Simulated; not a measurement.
# YPO₄ seen along its three axes

YPO₄ in the tetragonal space group I4₁/amd; a = 6.976 Å and c = 6.054 Å. The picture shows the structure after relaxing cell and atoms with PBE.

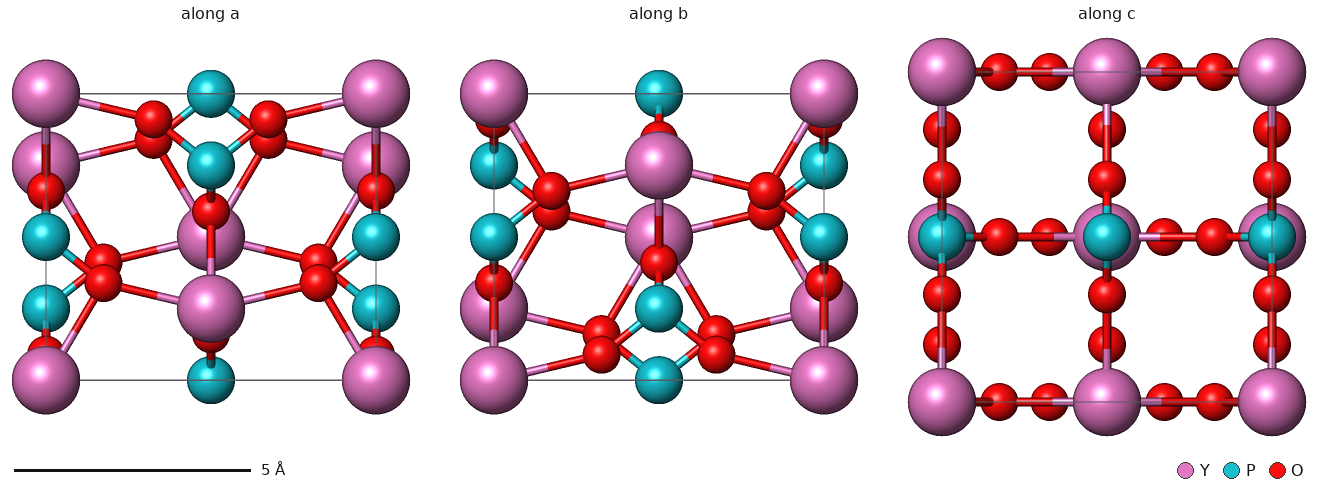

Down c the outline of the cell is a square, 6.98 Å on a side. The other two views show the cell's height c = 6.05 Å.

Atoms that lie behind one another merge in such a view: the 47 balls drawn show at 29 places down a, 29 places down b and 33 places down c.

Run time: 76 s on 1 thread of Arm Neoverse V2, shared host (cell relaxation, PBE, YPO4, 12 atoms, k-mesh 6×6×6, cutoff 420 eV).
